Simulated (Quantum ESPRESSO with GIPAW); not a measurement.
**17O and 43Ca NMR of CaO (Lime), calculated**

Aim: the magnetic shielding of every site in CaO (Lime).

**The experiment.** The 43Ca shift is 136 ppm against aqueous Ca2+, in “First Principles NMR Study of Fluorapatite under Pressure” (2012; arXiv:1207.6213), quoting earlier work. The 17O shift is 294 ppm against liquid water, in “NMR shieldings from density functional perturbation theory: GIPAW versus all-electron calculations” (2016; arXiv:1609.03770), quoting earlier work.

Method: DFT, PBEsol, plane-wave PAW (pslibrary 1.0.0 recipes), scalar-relativistic, GIPAW; a patched development version of the program, in Quantum ESPRESSO with GIPAW 8.0dev (patched build).

### 1. Set-up

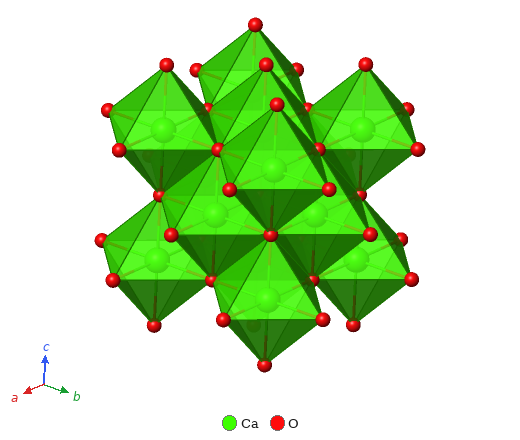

The starting structure, seen from a free direction (calcium green, oxygen red). This picture shows the conventional cell, with its axes. Some periodic images of atoms are drawn too.

Coordinates:

```cif
data_structure
_symmetry_space_group_name_H-M 'P 1'
_symmetry_Int_Tables_number 1
_cell_length_a 3.4033
_cell_length_b 3.4033
_cell_length_c 3.4033
_cell_angle_alpha 60.000
_cell_angle_beta 60.000
_cell_angle_gamma 60.000
_cell_volume 27.87
loop_
_atom_site_label
_atom_site_type_symbol
_atom_site_fract_x
_atom_site_fract_y
_atom_site_fract_z
_atom_site_occupancy
Ca1 Ca 0.00000 0.00000 0.00000 1
O2 O 0.50000 0.50000 0.50000 1
```

The cell is an entry of the Crystallography Open Database.

### 2. Ground state

GIPAW is a response on top of the ground state, so the wavefunctions come first. Their errors pass straight into the induced current, hence the tight threshold. No empty states are asked for: the response is solved without them. The mesh has a spacing of 0.33 Å⁻¹ at most. The PAW files were made with ld1.x from the pslibrary 1.0.0 recipes, with GIPAW reconstruction switched on.

Contents of scf.in:

```
&control
  calculation = 'scf'
  prefix = 'x'
  outdir = './tmp/'
  pseudo_dir = './'
/
&system
  ibrav = 0
  nat = 2
  ntyp = 2
  ecutwfc = 55
  ecutrho = 330
  nbnd = 8
/
&electrons
  conv_thr = 1.0d-10
  mixing_beta = 0.7
  electron_maxstep = 100
/
ATOMIC_SPECIES
  Ca 40.078 Ca.pbesol-spn-kjpaw_psl.1.0.0-gipaw.UPF
  O 15.999 O.pbesol-n-kjpaw_psl.1.0.0-gipaw.UPF
CELL_PARAMETERS angstrom
  0.00000000 2.40650000 2.40650000
  2.40650000 0.00000000 2.40650000
  2.40650000 2.40650000 0.00000000
ATOMIC_POSITIONS crystal
  Ca 0.00000000 0.00000000 0.00000000
  O 0.50000000 0.50000000 0.50000000
K_POINTS automatic
  7 7 7 0 0 0
```

The run is started by

```console
> mpirun -np 4 pw.x -nk 4 -in scf.in > scf.out
```

Output:

```text
using ibrav=0 with symmetry is DISCOURAGED, use correct ibrav instead

     bravais-lattice index     =            0
     lattice parameter (alat)  =       6.4313  a.u.
     unit-cell volume          =     188.0980 (a.u.)^3
     number of atoms/cell      =            2
     number of atomic types    =            2
     number of electrons       =        16.00
     number of Kohn-Sham states=            8
     kinetic-energy cutoff     =      55.0000  Ry
     charge density cutoff     =     330.0000  Ry
     scf convergence threshold =      1.0E-10
     mixing beta               =       0.7000
     number of iterations used =            8  plain     mixing
     Exchange-correlation= SLA-PW-PSX-PSC
                           (   1   4  10   8   0   0   0)
[...]
Ca               10.00    40.07800     Ca( 1.00)
     O                 6.00    15.99900     O ( 1.00)

     48 Sym. Ops., with inversion, found
[...]
number of k points=    20
[...]
Dense  grid:    19027 G-vectors     FFT dimensions: (  40,  40,  40)

     Smooth grid:    10417 G-vectors     FFT dimensions: (  32,  32,  32)

     Check: negative core charge=   -0.000004

     Initial potential from superposition of free atoms

     starting charge      15.9954, renormalised to      16.0000
     Starting wfcs are   12 randomized atomic wfcs

     Self-consistent Calculation

     iteration #  1     ecut=    55.00 Ry     beta= 0.70
     Davidson diagonalization with overlap
     ethr =  1.00E-02,  avg # of iterations =  1.0

     total energy              =    -172.69097364 Ry
     estimated scf accuracy    <       0.74025634 Ry

     iteration #  2     ecut=    55.00 Ry     beta= 0.70
     Davidson diagonalization with overlap
     ethr =  4.63E-03,  avg # of iterations =  6.6

     total energy              =    -172.99858974 Ry
     estimated scf accuracy    <       1.85009752 Ry

     iteration #  3     ecut=    55.00 Ry     beta= 0.70
     Davidson diagonalization with overlap
     ethr =  4.63E-03,  avg # of iterations =  3.8

     total energy              =    -172.90570092 Ry
     estimated scf accuracy    <       0.39931861 Ry

[...]
c_bands:  4 eigenvalues not converged
     c_bands: 12 eigenvalues not converged on the other pools
[...]
c_bands: 5 eigenvalues not converged on the other pools
[...]
c_bands:  3 eigenvalues not converged
     c_bands: 32 eigenvalues not converged on the other pools
[...]
c_bands:  3 eigenvalues not converged
     c_bands:  2 eigenvalues not converged
     c_bands: 20 eigenvalues not converged on the other pools
[...]
total energy              =    -173.24746745 Ry
[...]
iteration # 54     ecut=    55.00 Ry     beta= 0.70
     Davidson diagonalization with overlap
     ethr =  2.15E-12,  avg # of iterations = 12.1

     total energy              =    -173.24746745 Ry
     estimated scf accuracy    <          1.5E-10 Ry

     iteration # 55     ecut=    55.00 Ry     beta= 0.70
     Davidson diagonalization with overlap
     ethr =  9.20E-13,  avg # of iterations =  1.9

     End of self-consistent calculation
     [one-electron energies left out]

!    total energy              =    -173.24746745 Ry
     total all-electron energy =     -1509.416438 Ry
     estimated scf accuracy    <          8.5E-11 Ry

     The total energy is the sum of the following terms:
     one-electron contribution =     -23.98428455 Ry
     hartree contribution      =      20.75803096 Ry
     xc contribution           =     -19.52722052 Ry
     ewald contribution        =     -82.93439277 Ry
     one-center paw contrib.   =     -67.55960057 Ry

     convergence has been achieved in  55 iterations
[...]
JOB DONE.
```

Elapsed: 12 s, on 4 MPI ranks of Arm Neoverse V2, shared host; peak memory 0.38 GiB.

It converged in 55 cycles to an estimated accuracy of 9e-11 Ry, on 20 irreducible k-points.

### 3. Shieldings

A uniform field breaks periodicity, so gipaw.x applies it as a wave of small q and takes the limit. It solves for the first-order states, builds the induced current and gets the field at each nucleus by Biot–Savart; the PAW spheres add what the smooth waves miss near the nuclei. pawproj makes the reconstruction use the PAW data sets' own projectors.

Contents of nmr.in:

```
&inputgipaw
  job = 'nmr'
  prefix = 'x'
  tmp_dir = './tmp/'
  restart_mode = 'from_scratch'
  verbosity = 'low'
  q_gipaw = 0.01
  spline_ps = .true.
  conv_threshold = 1.0d-11
  use_nmr_macroscopic_shape = .false.
  pawproj(1) = .true.
  pawproj(2) = .true.
/
```

The run is started by

```console
> mpirun -np 4 gipaw.x -in nmr.in > nmr.out
```

Output:

```text
[banner, memory and clock lines left out]
[a note of our patched build left out]

     Parallelizing q-star over 1 images

     IMPORTANT: XC functional enforced from input :
     Exchange-correlation= PBESOL
                           (   1   4  10   8   0   0   0)
     Any further DFT definition will be discarded
     Please, verify this is what you really want

     Check: negative core charge=   -0.000004
[...]
projs nearly linearly dependent: l=0  n1,n2= 1, 2  s=  0.99168239
[...]
alpha_pv=     74.8223 eV

     spline_ps is .false., expect some extrapolation errors

     q-space interpolation up to    66.00 Rydberg

     GIPAW job: nmr
     NMR macroscopic correction: no
[...]
Computing the magnetic susceptibility     isolve=0    ethr=  0.1000E-10
     Starting from scratch
     k-point #    1 of    20      pool #  1    cpu time:       0.5
[...]
End of magnetic susceptibility calculation

     f-sum rule (1st term):
           -15.9809         -0.0000         -0.0000
            -0.0000        -15.9809         -0.0000
             0.0000         -0.0000        -15.9809

     f-sum rule (2nd term):
            -0.4468          0.0000         -0.0000
             0.0000         -0.4468         -0.0000
            -0.0000         -0.0000         -0.4468

     f-sum rule (should be   -16.4270):
           -16.4278         -0.0000         -0.0000
            -0.0000        -16.4278         -0.0000
             0.0000         -0.0000        -16.4278

[... susceptibilities left out ...]
     Contributions to the NMR chemical shifts: -------------------------------

     Macroscopic shape contribution in ppm:                    0.00
             0.0000          0.0000          0.0000
             0.0000          0.0000          0.0000
             0.0000          0.0000          0.0000

     Core contribution in ppm:

     Atom  1  Ca  pos: (  0.000000  0.000000  0.000000)  core sigma:        1264.01
     Atom  2  O   pos: (  0.707107  0.707107  0.707107)  core sigma:         270.50

     Bare contribution in ppm:

     Atom  1  Ca  pos: (  0.000000  0.000000  0.000000)  bare sigma:          71.90
[...]
Atom  2  O   pos: (  0.707107  0.707107  0.707107)  bare sigma:         -53.13
[...]
Diamagnetic contribution in ppm:

     Atom  1  Ca  pos: (  0.000000  0.000000  0.000000)  dia sigma:          -3.39
[...]
Atom  2  O   pos: (  0.707107  0.707107  0.707107)  dia sigma:          17.27
[...]
Paramagnetic contribution in ppm:

     Atom  1  Ca  pos: (  0.000000  0.000000  0.000000)  para sigma:        -636.74
[...]
Atom  2  O   pos: (  0.707107  0.707107  0.707107)  para sigma:        -172.14
[...]
Paramagnetic US occ-occ contribution in ppm:

     Atom  1  Ca  pos: (  0.000000  0.000000  0.000000)  para_oo sigma:          -2.34
[...]
Atom  2  O   pos: (  0.707107  0.707107  0.707107)  para_oo sigma:           2.11
[...]
Paramagnetic US L_R Q_R contribution in ppm:

     Atom  1  Ca  pos: (  0.000000  0.000000  0.000000)  para_lq sigma:         259.91
[...]
Atom  2  O   pos: (  0.707107  0.707107  0.707107)  para_lq sigma:        -229.10
[...]
Total NMR chemical shifts in ppm: ---------------------------------------
     (adopting the Simpson convention for anisotropy and asymmetry)-----------

     Atom  1  Ca  pos: (  0.000000  0.000000  0.000000)  Total sigma:         953.35
           953.3510          0.0000         -0.0000
            -0.0000        953.3510          0.0000
            -0.0000          0.0000        953.3510

     Ca      1    anisotropy:     -0.00    eta:    0.0000
[...]
Atom  2  O   pos: (  0.707107  0.707107  0.707107)  Total sigma:        -164.49
          -164.4893         -0.0000         -0.0000
            -0.0000       -164.4893         -0.0000
            -0.0000         -0.0000       -164.4893

     O       2    anisotropy:     -0.00    eta:    0.0000
[...]
```

The job ended after 22 s (4 MPI ranks; peak memory 0.23 GiB; 88 s of CPU time).

The f-sum rule is met to 8.0e-4 of 16.4 (0.005 %). Converged shieldings require that this miss be small, but a small miss does not prove them.

From the symmetric part of each tensor, with principal values σ11 ≤ σ22 ≤ σ33: σ_iso is their mean, the span is σ33 − σ11 and the skew 3(σ_iso − σ22)/span. (gipaw.x prints an anisotropy in another convention.)

```
site  atom no.  atoms in cell  σ_iso (ppm)  span (ppm)  skew
  Ca         1              1          953           0     -
   O         2              1       -164.5         0.0     -
```

The macroscopic shape term is switched off. For a spherical sample the valence susceptibility of this run would add about 6 ppm to every site, a rough estimate, since the susceptibility converges slowly and lacks part of the PAW terms. Differences within the crystal don't depend on it, but shieldings of different compounds can't be compared to better than a few ppm without it.

Ca and O sit on cubic site symmetry, where the tensor must be isotropic.

### 4. From shieldings to shifts

Covalently bonded atoms count as neighbours within 1.18 times the sum of their radii. Otherwise a cation's neighbours lie within 1.2 times its shortest bond (1.3 for large cations, each anion's radius taken off where they differ), and an anion's are the cations that count it.

```csv
site,atom no.,atoms in cell,surroundings,bonds (Å),σ_iso (ppm)
Ca,1,1,CaO6,2.406,953
O,2,1,bound to Ca6,2.406,-164.5
```

### 5. Against experiment

Without a fitted line the measured shift still tests the calculation: for an exact theory σ + δ is one number for all compounds of a nucleus, up to the shape term, which is left out of σ and differs by some ppm between compounds.

| nucleus, site | σ_iso (ppm) | measured δ (ppm) | σ + δ (ppm) | σ + δ of other compounds, same level |
| --- | --- | --- | --- | --- |
| 43Ca, Ca | 953 | 136 | 1089 | CaCl2 1083, Ca(OH)2 1091, CaSO4·2H2O 1115 |
| 17O, O | -164.5 | 294 | 129.5 | BaTiO3 176.7, BaTiO3 183.1, BaTiO3 193.5, TiO2 204.1, BaO 133.9 |

### 6. Summary of results

- 17O shielding without shape term: -164.5 ppm
- 43Ca shielding without shape term: 953 ppm

**Reading.** 17O has one site (bound to Ca6), with isotropic shielding -164.5 ppm (shape term left out). A shift needs a reference, δ = σ_ref − σ, fixed on measured compounds; for 17O of this kind at this level too few were at hand, or they scattered too widely about a line, so none is given. For 43Ca, σ + δ is 1089 ppm here and 1096 ppm on average over 3 other sites: with that reference and slope one the shift would be off by +7 ppm, but those sites themselves spread over 32 ppm, so no one reference serves this kind. For 17O, σ + δ is 129.5 ppm here and 174.1 ppm on average over 6 other sites: with that reference and slope one the shift would be off by +44.6 ppm. No sound run at another cutoff or mesh is at hand, so convergence rests on the f-sum rule and on experience with these files. Semilocal functionals place the empty 3d states of Ca too low, which is known to deshield neighbouring O too much. This build of gipaw.x prints that it is not audited and that its numbers are no references by themselves. It also reports spline_ps as false although the input sets it; why was not traced. pw.x warned of eigenvalues not converged in some cycles of 6 ground-state runs, which then met the threshold.

[Banner, clock, file and message-heading lines were taken out of the pw.x and gipaw.x logs.]

[Logs are printed without paths, hosts, clocks, repeated set-up lines and the standing remarks that a program may print on its own settings, such as how far it seeks lower states.]

[Hosts, paths, dates, database ids (printed as entryN), source tags and the programs' standing remarks are cut or masked in the printed files.]

[Where no reference line passes its bar on scatter, no shift is given, so a measured shift of this compound may stand uncompared.]
